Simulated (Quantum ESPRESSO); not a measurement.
# The valence band of TiS2 as photoemission sees it, part 7 of 22

Wanted: projected DOS of TiS2, weighted into photoemission and X-ray emission spectra, at several levels of theory.

Quantum ESPRESSO 7.5; DFT, PBE, plane waves, ultrasoft GBRV pseudopotentials, scalar-relativistic (the session's first sound run).

So far. Step 5 (The base run: bands): Of the bands kept, 3 cross the Fermi level on this path. Step 6 (With a Hubbard U: self-consistent run): At this level the gap is 0.53 eV on the k-mesh of the self-consistent run, which can miss the band edges.

The database entry behind the starting cell is an old determination (1949), so it need not match the best structure at ambient conditions.

## Step 8: Projected DOS and spectra

Level of this step: DFT, PBE+U, plane waves, ultrasoft GBRV pseudopotentials, scalar-relativistic (Quantum ESPRESSO).

projwfc.x splits the states by atom and shell, which the spectra need, since each shell has its own cross section.

The input, projwfc.in:

```
&projwfc
  prefix = 'pes'
  outdir = './tmp'
  filpdos = 'pes'
  ngauss = 0
  degauss = 0.00735
  DeltaE = 0.05
  Emin = -19.73
  Emax = 20.27
/
```

Command:

```bash
OMP_NUM_THREADS=1 mpirun -n 4 projwfc.x -nk 4 -in projwfc.in > projwfc.out
```

What it wrote:

```text
[banner, memory and clock lines left out]
Program PROJWFC v.7.5 starts

          URL

     ./tmp/pes.save/

     IMPORTANT: XC functional enforced from input :
     Exchange-correlation= PBE
                           (   1   4   3   4   0   0   0)
     Any further DFT definition will be discarded
     Please, verify this is what you really want

     G-vector sticks info

     Check: negative core charge=   -0.000003

     negative rho (up, down):  1.726E-03 0.000E+00

     Gaussian broadening (read from input): ngauss,degauss=   0    0.007350

     Calling projwave ....

  Problem Sizes
  natomwfc =           18
  nbnd     =           22
  nkstot   =          131
  npwx     =         1681
  nkb      =           54

     Atomic states used for projection
     (read from pseudopotential files):

     state #   1: atom   1 (Ti ), wfc  1 (l=0 m= 1)
     state #   2: atom   1 (Ti ), wfc  2 (l=1 m= 1)
     state #   3: atom   1 (Ti ), wfc  2 (l=1 m= 2)
     state #   4: atom   1 (Ti ), wfc  2 (l=1 m= 3)
     state #   5: atom   1 (Ti ), wfc  3 (l=0 m= 1)
     state #   6: atom   1 (Ti ), wfc  4 (l=2 m= 1)
     state #   7: atom   1 (Ti ), wfc  4 (l=2 m= 2)
     state #   8: atom   1 (Ti ), wfc  4 (l=2 m= 3)
     state #   9: atom   1 (Ti ), wfc  4 (l=2 m= 4)
     state #  10: atom   1 (Ti ), wfc  4 (l=2 m= 5)
     state #  11: atom   2 (S  ), wfc  1 (l=0 m= 1)
     state #  12: atom   2 (S  ), wfc  2 (l=1 m= 1)
     state #  13: atom   2 (S  ), wfc  2 (l=1 m= 2)
     state #  14: atom   2 (S  ), wfc  2 (l=1 m= 3)
     state #  15: atom   3 (S  ), wfc  1 (l=0 m= 1)
     state #  16: atom   3 (S  ), wfc  2 (l=1 m= 1)
     state #  17: atom   3 (S  ), wfc  2 (l=1 m= 2)
     state #  18: atom   3 (S  ), wfc  2 (l=1 m= 3)

 k =   0.0000000000  0.0000000000  0.0000000000
==== e(   1) =   -50.75538 eV ====
     psi = 0.980*[#   1]+0.006*[#  12]+0.006*[#  16]+0.003*[#   5]+0.002*[#  11]
          +0.002*[#  15]
    |psi|^2 = 1.000
==== e(   2) =   -26.93230 eV ====
     psi = 0.990*[#   2]+0.003*[#  11]+0.003*[#  15]+0.001*[#  12]+0.001*[#  16]

    |psi|^2 = 1.000
==== e(   3) =   -26.89628 eV ====
     psi = 0.499*[#   3]+0.499*[#   4]
    |psi|^2 = 1.000
==== e(   4) =   -26.89628 eV ====
     psi = 0.499*[#   3]+0.499*[#   4]
    |psi|^2 = 1.000
==== e(   5) =    -5.84581 eV ====
     psi = 0.350*[#   5]+0.320*[#  11]+0.320*[#  15]+0.008*[#   1]
    |psi|^2 = 1.000
==== e(   6) =    -4.12186 eV ====
     psi = 0.492*[#  11]+0.492*[#  15]+0.008*[#   2]+0.002*[#  12]+0.002*[#  16]

    |psi|^2 = 0.995
==== e(   7) =     2.68071 eV ====
     psi = 0.399*[#  12]+0.399*[#  16]+0.092*[#   6]+0.045*[#   5]+0.025*[#  11]
          +0.025*[#  15]+0.010*[#   1]
    |psi|^2 = 0.994
==== e(   8) =     5.13570 eV ====
     psi = 0.153*[#   9]+0.153*[#  10]+0.127*[#  13]+0.127*[#  14]+0.127*[#  17]
          +0.127*[#  18]+0.086*[#   7]+0.086*[#   8]
    |psi|^2 = 0.984
==== e(   9) =     5.13570 eV ====
     psi = 0.153*[#   9]+0.153*[#  10]+0.127*[#  13]+0.127*[#  14]+0.127*[#  17]
          +0.127*[#  18]+0.086*[#   7]+0.086*[#   8]
    |psi|^2 = 0.984
==== e(  10) =     7.93495 eV ====
     psi = 0.491*[#  12]+0.491*[#  16]+0.002*[#   2]+0.002*[#  11]+0.002*[#  15]

    |psi|^2 = 0.988
==== e(  11) =     8.01188 eV ====
     psi = 0.247*[#  13]+0.247*[#  14]+0.247*[#  17]+0.247*[#  18]+0.001*[#   3]
          +0.001*[#   4]
    |psi|^2 = 0.989
==== e(  12) =     8.01188 eV ====
     psi = 0.247*[#  13]+0.247*[#  14]+0.247*[#  17]+0.247*[#  18]+0.001*[#   3]
          +0.001*[#   4]
    |psi|^2 = 0.989
==== e(  13) =     9.00424 eV ====
     psi = 0.333*[#   7]+0.333*[#   8]+0.145*[#   9]+0.145*[#  10]
    |psi|^2 = 0.959
==== e(  14) =     9.00424 eV ====
     psi = 0.333*[#   7]+0.333*[#   8]+0.145*[#   9]+0.145*[#  10]
    |psi|^2 = 0.959
==== e(  15) =     9.52725 eV ====
     psi = 0.857*[#   6]+0.046*[#  12]+0.046*[#  16]+0.003*[#   5]+0.001*[#  11]
          +0.001*[#  15]
    |psi|^2 = 0.955
==== e(  16) =    11.29030 eV ====
     psi = 0.184*[#   9]+0.184*[#  10]+0.122*[#  13]+0.122*[#  14]+0.122*[#  17]
          +0.122*[#  18]+0.061*[#   7]+0.061*[#   8]
    |psi|^2 = 0.978
[...]
psi = 0.184*[#   9]+0.184*[#  10]+0.122*[#  13]+0.122*[#  14]+0.122*[#  17]
          +0.122*[#  18]+0.061*[#   7]+0.061*[#   8]
[...]
psi = 0.003*[#  12]+0.003*[#  16]+0.002*[#  11]+0.002*[#  15]
[...]
psi = 0.548*[#   5]+0.139*[#  11]+0.139*[#  15]+0.042*[#  12]+0.042*[#  16]
          +0.001*[#   6]
[...]
psi = 0.047*[#   6]
[...]
k =   0.0000000000  0.0000000000  0.0748902546
[...]
psi = 0.980*[#   1]+0.007*[#  12]+0.007*[#  16]+0.003*[#   5]+0.002*[#  11]
          +0.002*[#  15]
[...]
psi = 0.990*[#   2]+0.003*[#  11]+0.003*[#  15]+0.001*[#  12]+0.001*[#  16]

[...]
psi = 0.499*[#   3]+0.499*[#   4]
[...]
psi = 0.499*[#   3]+0.499*[#   4]
[...]
psi = 0.345*[#   5]+0.321*[#  11]+0.321*[#  15]+0.008*[#   1]+0.003*[#  12]
          +0.003*[#  16]
[...]
+0.003*[#   5]
[...]
+0.030*[#  15]+0.010*[#   1]
[...]
+0.126*[#  18]+0.087*[#   7]+0.087*[#   8]
[...]
+0.126*[#  18]+0.087*[#   7]+0.087*[#   8]
[...]
+0.002*[#   5]+0.002*[#   2]
[...]
+0.001*[#   4]
[...]
+0.001*[#   4]
[...]
psi = 0.331*[#   7]+0.331*[#   8]+0.147*[#   9]+0.147*[#  10]
[...]
psi = 0.331*[#   7]+0.331*[#   8]+0.147*[#   9]+0.147*[#  10]
[...]
+0.004*[#  15]+0.001*[#   1]
[...]
+0.123*[#  18]+0.062*[#   7]+0.062*[#   8]
[...]
+0.123*[#  18]+0.062*[#   7]+0.062*[#   8]
[...]
psi = 0.044*[#   6]
[...]
k =   0.0000000000  0.0000000000  0.1497805092
[...]
+0.002*[#  15]
[...]
psi = 0.990*[#   2]+0.004*[#  11]+0.004*[#  15]
[...]
psi = 0.499*[#   3]+0.499*[#   4]
[...]
psi = 0.499*[#   3]+0.499*[#   4]
[...]
+0.007*[#  16]
[...]
+0.007*[#   2]
[...]
+0.041*[#  15]+0.009*[#   1]
[...]
+0.125*[#  18]+0.088*[#   7]+0.088*[#   8]
[...]
+0.125*[#  18]+0.088*[#   7]+0.088*[#   8]
[...]
+0.014*[#  13]+0.014*[#  14]+0.014*[#  17]+0.014*[#  18]+0.003*[#   9]
          +0.003*[#  10]+0.002*[#   5]+0.002*[#  11]+0.002*[#  15]
[...]
+0.005*[#  11]+0.005*[#  15]+0.004*[#   6]+0.003*[#   5]
[...]
psi = 0.041*[#   6]
[...]
k =   0.0000000000  0.0962250449  0.1497805092
[...]
psi = 0.990*[#   2]+0.003*[#  11]+0.003*[#  15]
[...]
+0.009*[#   6]+0.003*[#  11]+0.003*[#  15]+0.002*[#   5]
[...]
+0.004*[#   9]+0.004*[#  10]+0.002*[#  11]+0.002*[#  15]
[...]
+0.003*[#  11]+0.003*[#  15]+0.002*[#  12]+0.002*[#  16]
[...]
+0.006*[#  11]+0.006*[#  15]+0.002*[#   9]+0.002*[#  10]
[...]
+0.005*[#   6]+0.003*[#   5]+0.003*[#  12]+0.003*[#  16]
[...]
+0.003*[#  17]+0.003*[#  18]+0.003*[#   7]+0.003*[#   8]
[...]
psi = 0.033*[#   6]+0.002*[#   9]+0.002*[#  10]
[...]
k =   0.0000000000  0.0962250449  0.2246707638
[...]
psi = 0.990*[#   2]+0.003*[#  11]+0.003*[#  15]
[...]
+0.023*[#   6]+0.010*[#  11]+0.010*[#  15]+0.006*[#   5]
[...]
+0.003*[#  11]+0.003*[#  15]+0.002*[#  12]+0.002*[#  16]
[...]
+0.009*[#   7]+0.009*[#   8]+0.003*[#   9]+0.003*[#  10]
[...]
+0.002*[#   7]+0.002*[#   8]+0.002*[#  11]+0.002*[#  15]
[...]
k =   0.0000000000  0.0962250449 -0.2995610184
[...]
psi = 0.991*[#   2]+0.003*[#  11]+0.003*[#  15]
[...]
psi = 0.498*[#   3]+0.498*[#   4]
[...]
psi = 0.498*[#   3]+0.498*[#   4]
[...]
psi = 0.002*[#  13]+0.002*[#  14]+0.002*[#  17]+0.002*[#  18]
[...]
k =   0.0000000000  0.1924500897  0.0000000000
[...]
psi = 0.498*[#   3]+0.498*[#   4]
[...]
psi = 0.003*[#  13]+0.003*[#  14]+0.003*[#  17]+0.003*[#  18]
[...]
k =   0.0000000000  0.1924500897  0.0748902546
[...]
psi = 0.498*[#   3]+0.498*[#   4]
[...]
psi = 0.002*[#   7]+0.002*[#   8]
[...]
k =   0.0000000000  0.1924500897  0.1497805092
[...]
psi = 0.498*[#   3]+0.498*[#   4]
[...]
psi = 0.033*[#   6]+0.006*[#   9]+0.006*[#  10]+0.004*[#   5]
[...]
k =   0.0000000000  0.1924500897  0.2246707638
[...]
psi = 0.360*[#   2]+0.315*[#   3]+0.315*[#   4]+0.001*[#  11]
[...]
psi = 0.498*[#   3]+0.498*[#   4]
[...]
k =   0.0000000000  0.1924500897 -0.2995610184
[...]
psi = 0.357*[#   2]+0.317*[#   3]+0.317*[#   4]
[...]
psi = 0.498*[#   3]+0.498*[#   4]
[...]
psi = 0.001*[#   5]+0.001*[#   9]+0.001*[#  10]
[...]
k =   0.0000000000  0.2886751346  0.0000000000
[...]
psi = 0.016*[#   6]+0.003*[#   9]+0.003*[#  10]
[...]
k =   0.0000000000  0.2886751346  0.0748902546
[...]
k =   0.0000000000  0.2886751346  0.1497805092
[...]
k =   0.0000000000  0.2886751346  0.2246707638
[...]
k =   0.0000000000  0.2886751346 -0.2995610184
[...]
k =   0.0000000000  0.3849001794  0.0000000000
[...]
k =   0.0000000000  0.3849001794  0.0748902546
[...]
+0.001*[#  18]
[...]
+0.002*[#   1]
[...]
+0.001*[#   1]
[...]
+0.059*[#  18]+0.052*[#   9]+0.052*[#  10]+0.015*[#  11]+
[... cut ...]
16]+0.015*[#  17]
[...]
+0.002*[#   1]
[...]
k =  -0.0833333333  0.3367876570 -0.1497805092
[...]
+0.002*[#   6]
[...]
k =  -0.0833333333  0.3367876570 -0.2246707638
[...]
+0.002*[#  11]+0.002*[#  15]+0.001*[#   2]
[...]
+0.001*[#   5]
[...]
+0.012*[#  16]+0.003*[#  11]+0.003*[#  15]
[...]
+0.032*[#  18]+0.013*[#  11]+0.013*[#  15]
[...]
+0.013*[#  10]+0.003*[#   1]+0.002*[#   7]+0.002*[#   8]
[...]
+0.002*[#   9]+0.002*[#  10]+0.002*[#  12]+0.002*[#  16]
[...]
k =  -0.0833333333  0.4330127019 -0.0748902546
[...]
+0.002*[#  12]+0.002*[#  16]+0.001*[#   5]
[...]
+0.001*[#  17]+0.001*[#  18]
[...]
+0.002*[#  17]+0.002*[#  18]
[...]
+0.002*[#   1]
[...]
+0.001*[#   3]+0.001*[#   4]
[...]
+0.002*[#   4]+0.002*[#   1]+0.002*[#   6]
[...]
+0.018*[#   6]+0.005*[#  11]+0.005*[#  15]+0.001*[#   5]
[...]
+0.013*[#  11]+0.013*[#  15]+0.006*[#   6]+0.003*[#   2]
[...]
+0.002*[#   3]+0.002*[#   4]+0.002*[#  11]+0.002*[#  15]
[...]
+0.016*[#  18]+0.010*[#   5]+0.008*[#  11]+0.008*[#  15]
[...]
+0.004*[#  16]
[...]
+0.010*[#  12]+0.010*[#  16]
[...]
+0.087*[#  18]+0.015*[#  12]+0.015*[#  16]+0.014*[#   9]+0.014*[#  10]
          +0.006*[#   6]+0.002*[#  11]+0.002*[#  15]+0.001*[#   5]
[...]
+0.112*[#  10]+0.026*[#  13]+0.026*[#  14]+0.026*[#  17]+0.026*[#  18]
          +0.019*[#   6]+0.014*[#  11]+0.014*[#  15]+0.004*[#   5]
    |psi|^2 = 0.974
==== e(  18) =    14.74825 eV ====
     psi = 0.030*[#   5]+0.010*[#   7]+0.010*[#   8]+0.007*[#  12]+0.007*[#  16]
          +0.007*[#  13]+0.007*[#  14]+0.007*[#  17]+0.007*[#  18]+0.003*[#   6]
          +0.002*[#  11]+0.002*[#  15]
    |psi|^2 = 0.100
==== e(  19) =    15.85226 eV ====
     psi = 0.211*[#   5]+0.014*[#  13]+0.014*[#  14]+0.014*[#  17]+0.014*[#  18]
          +0.013*[#   9]+0.013*[#  10]+0.011*[#  12]+0.011*[#  16]+0.007*[#  11]
          +0.007*[#  15]+0.006*[#   7]+0.006*[#   8]+0.004*[#   6]+0.003*[#   1]

    |psi|^2 = 0.346
==== e(  20) =    16.22359 eV ====
     psi = 0.017*[#   5]+0.017*[#   6]+0.009*[#   9]+0.009*[#  10]+0.002*[#  13]
          +0.002*[#  14]+0.002*[#  17]+0.002*[#  18]+0.002*[#   7]+0.002*[#   8]
          +0.001*[#  12]+0.001*[#  16]
    |psi|^2 = 0.068
==== e(  21) =    17.32571 eV ====
     psi = 0.071*[#   5]+0.008*[#  13]+0.008*[#  14]+0.008*[#  17]+0.008*[#  18]
          +0.005*[#  12]+0.005*[#  16]+0.003*[#   6]+0.002*[#  11]+0.002*[#  15]
          +0.002*[#   7]+0.002*[#   8]+0.001*[#   1]
    |psi|^2 = 0.128
==== e(  22) =    18.11752 eV ====
     psi = 0.141*[#   5]+0.016*[#  12]+0.016*[#  16]+0.009*[#  13]+0.009*[#  14]
          +0.009*[#  17]+0.009*[#  18]+0.005*[#  11]+0.005*[#  15]+0.003*[#   7]
          +0.003*[#   8]+0.003*[#   6]+0.002*[#   1]
    |psi|^2 = 0.231

 k =  -0.0833333333  0.4330127019 -0.1497805092
==== e(   1) =   -50.74558 eV ====
     psi = 0.981*[#   1]+0.003*[#  13]+0.003*[#  14]+0.003*[#  17]+0.003*[#  18]
          +0.002*[#  12]+0.002*[#  16]+0.001*[#   5]
    |psi|^2 = 1.000
==== e(   2) =   -26.99654 eV ====
     psi = 0.492*[#   3]+0.492*[#   4]+0.004*[#  12]+0.004*[#  16]+0.002*[#  11]
          +0.002*[#  15]+0.001*[#   5]
    |psi|^2 = 1.000
==== e(   3) =   -26.92418 eV ====
     psi = 0.494*[#   3]+0.494*[#   4]+0.005*[#   2]+0.001*[#  13]+0.001*[#  14]
          +0.001*[#  17]+0.001*[#  18]
    |psi|^2 =
```

The job ended after 1.6 s (4 MPI ranks of Intel Xeon Platinum 8488C (Sapphire Rapids), shared host).

This step gave:

```
zero of energy                                 : valence-band maximum
gap from the DOS mesh                          : 0.525 eV
share of occupied states in no projected shell : 0.0121 of the occupied states in the window
```

This run's widths, added to any smearing of the DOS itself: Gaussian 0.2 eV, Lorentzian 0.2 eV. Table of intensity by binding energy, zero at the valence-band maximum; values in % of the maximum within 13 eV:

```csv
binding energy (eV),21.2 eV,100 eV,600 eV,1486.7 eV,5414.7 eV
-1,0.688,0.589,0.421,0.195,0.0736
0,4.29,3.26,2.59,1.14,0.337
1,23.8,19.1,14.1,6.18,1.84
2,42.4,35.7,25.2,11.2,3.71
3,81.9,80.0,44.5,18.6,5.72
4,38.0,32.2,23.7,11.2,4.59
5,22.2,18.2,14.1,6.90,3.11
6,1.46,1.28,0.968,0.493,0.244
7,0.569,0.553,0.449,0.264,0.167
8,0.324,0.375,0.356,0.251,0.196
9,0.213,0.348,0.407,0.338,0.303
10,0.152,0.482,0.692,0.643,0.619
11,-,1.40,2.30,2.26,2.24
12,-,56.5,96.0,96.0,96.0
13,-,9.99,18.2,18.3,18.5
14,-,1.29,2.31,2.32,2.35
15,-,0.302,0.488,0.474,0.469
```

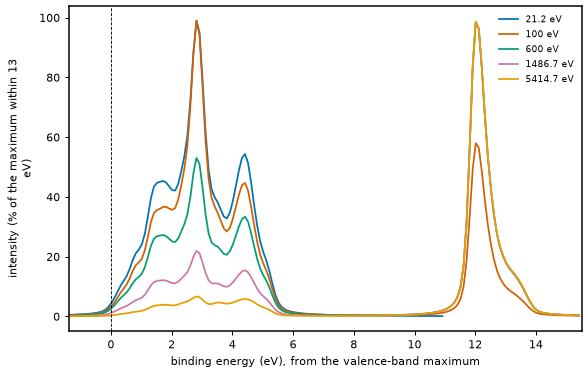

Intensity, plotted against binding energy.

Maxima picked by a test of local sharpness, so broad peaks and shoulders can be missing; peaks within 0.45 eV of a curve's cut are left out. Valence peaks, by row:

```
photon energy (eV)  binding energy (eV)  height (% of the maximum within 13 eV)  main shell  its share (%)
              21.2                4.392                                   54.53        S 3p           84.8
              21.2                2.842                                     100        S 3p          65.97
              21.2                1.742                                   45.34        S 3p          85.72
               100                12.04                                   58.79        S 3s          86.34
               100                4.392                                   44.89        S 3p          67.72
               100                2.842                                     100       Ti 3d          55.56
               100                1.792                                   36.73        S 3p          68.78
               600                12.04                                     100        S 3s          97.37
               600                4.392                                   33.48        S 3p          84.82
               600                2.842                                   53.55        S 3p          75.65
               600                1.692                                   27.24        S 3p          88.02
              1487                12.04                                     100        S 3s          98.89
              1487                4.392                                   15.48        S 3p          80.01
              1487                2.842                                   22.08        S 3p          79.98
              1487                1.742                                   12.13        S 3p          85.77
              5415                12.04                                     100        S 3s          99.33
              5415                4.442                                   5.825        S 3p           52.5
              5415                3.542                                   4.691        S 3s          43.73
              5415                2.842                                   6.698        S 3p          65.45
```

Spectra as before, but with a recipe of its own (widths, and in some runs the light), which changes peak heights and what is resolved: Gaussian 0.2 eV, Lorentzian 0.2 eV plus 0 times the binding energy, linear light, analyser at 30°, Fermi edge at 20 K; some photon energies differ too.

(Continued in part 8 of 22.)

[Logs are printed without paths, hosts, clocks, repeated set-up lines and the standing remarks that a program may print on its own settings, such as how far it seeks lower states.]

[Hosts, paths, dates, database ids (printed as entryN), source tags and the programs' standing remarks are cut or masked in the printed files.]

[Maps of the electrostatic potential energy from the unnamed code leave out the sawtooth potential of an applied field or a dipole correction, so their vacuum need not be flat; work functions include it.]

[Peak lists hold at most the 14 tallest peaks of each spectrum; further lines can be left out.]
